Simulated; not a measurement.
# Relaxation around P on the Ca site in CaF₂

P on the Ca site in CaF₂, a crystal with space group Fm3̄m: charge state −1, in a supercell of 81 atoms. The atoms were relaxed with PBEsol.

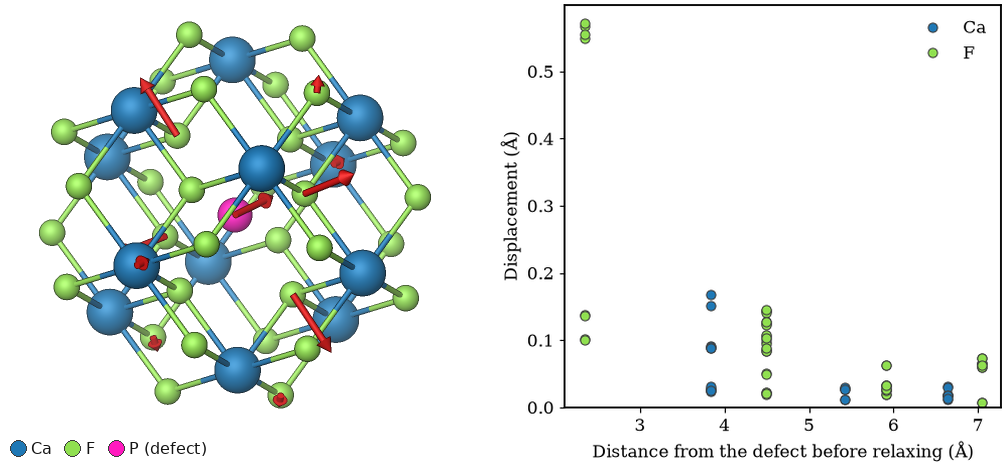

Left: the surroundings of the defect before relaxing, with arrows 3 times as long as the displacements. Right: how far each other atom moves.

The nearest neighbours of the P atom are eight F. Some of them move toward it and others away: F from 2.35 Å to 1.83–2.96 Å. P itself leaves the site's centre by 0.49 Å. The largest displacement of another atom is 0.57 Å; beyond 5.7 Å, half the shortest distance between a defect and its periodic image, no atom moves by more than 0.08 Å.

Cost of the run (relaxation of atoms, PBEsol, Ca26PF54, 81 atoms, charge -1, k-mesh 1×1×1, cutoff 420 eV): 5.4 min of wall time on 4 threads of Arm Neoverse V2, shared host.
